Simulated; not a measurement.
**AlBH₂ (singlet): trial inputs and their diagnosis at distance B1–H3 = 1.463 Å**

1 input is run for AlBH₂ (singlet) as typed; the log has to tell whether the result can be used and what must change.

Method: the settings change from run to run; program: unnamed code, Gaussian basis.

12 further runs of the same task are left out: 7 that didn't finish, 5 set aside as unsound or not needed.

### 1 What is computed

The geometry derives from a PBE0/def2-TZVP stationary point (not a proven minimum). One bond is set to the value named and the two fragments are kept rigid.

4 atoms, charge 0, spin multiplicity 1.

Atoms are counted from 1 here; the program's logs count them from 0.

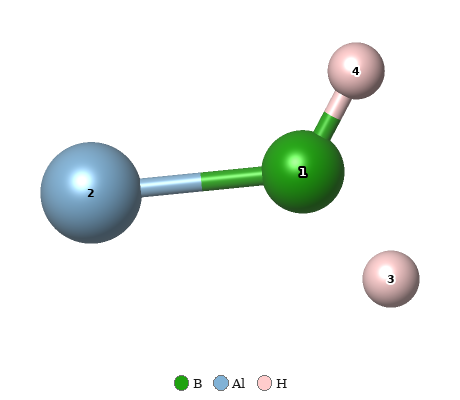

The structure; boron green, aluminium light blue, hydrogen pink; atoms are numbered from 1 in the order of the file.

### 2 Try 1

The input, in.yaml:

```yaml
crystal:
  periodic: [false, false, false]
  atoms:
    - {symbol: B, position_ang: [0.000000, -0.005423, 1.481188]}
    - {symbol: Al, position_ang: [0.000000, -0.005423, -0.759263]}
    - {symbol: H, position_ang: [0.000000, 1.213739, 2.289898]}
    - {symbol: H, position_ang: [0.000000, -1.010403, 2.147824]}
basis:
  gaussian: {orbitals: "6-31++G**"}
correlation: {method: fic_mrcisd_q, electrons: outside_noble_gas, active_space: {window: {electrons: 2, orbitals: 2}, states: [{multiplicity: 1, irrep: T2g, weights: [1]}]}}
```

Command:

```
$ dft run in.yaml --threads 1 --pin off --events-out ev --progress --plain --max-ram 2393MiB
```

What it wrote:

```text
Functional definition: HF
  name "HF"
  cite "Fock, Z. Phys. 61, 126 (1930) doi:10.1007/BF01340294"
  parent pbe
  exchange = exact_x
  correlation = 0
the irreps are read with x along [0.000, 1.000, 0.000], y along [0.000, 0.000, 1.000] and z along [1.000, 0.000, 0.000] of the geometry given
867 factors; integrals over basis functions are off by at most 2.3e-7 eV
mean field evaluation 1: about -7282.0228 eV, gradient 1.2e1 eV
mean field evaluation 2: about -7282.0246 eV, gradient 1.2e1 eV
mean field evaluation 4: about -7283.0607 eV, gradient 1.4e0 eV
mean field evaluation 8: about -7283.0787 eV, gradient 1.1e-3 eV
mean field evaluation 16: about -7279.6905 eV, gradient 2.2e0 eV
mean field -7283.07868109 eV, -267.6482048822 hartree, gradient 4.4e-6 eV, S^2 0.000000; 2 other end points of the search recorded, 0 dependent functions left out; unrestricted orbitals would lower it
reference -7283.07868109 eV, -267.6482048822 hartree; 10, 10 occupied and 44, 44 virtual orbitals, 867 factors
Error: the irrep T2g is not accepted for these orbitals, which take A', A'', or 1 to 2
```

Run time: 0.67 s. Hardware: 1 thread of Arm Neoverse V1, shared host.

What is wrong: The run stopped with an error. The symmetry label isn't in the molecule's group. Cure: name an irrep that the log lists.

### 3 How the runs ended

| try | level | ended | cause | time |
| --- | --- | --- | --- | --- |
| 1 | MRCISD+Q(2,2)/6-31++G** | stopped by an error | the symmetry label isn't in the molecule's group | 0.67 s |

1 stopped by an error.
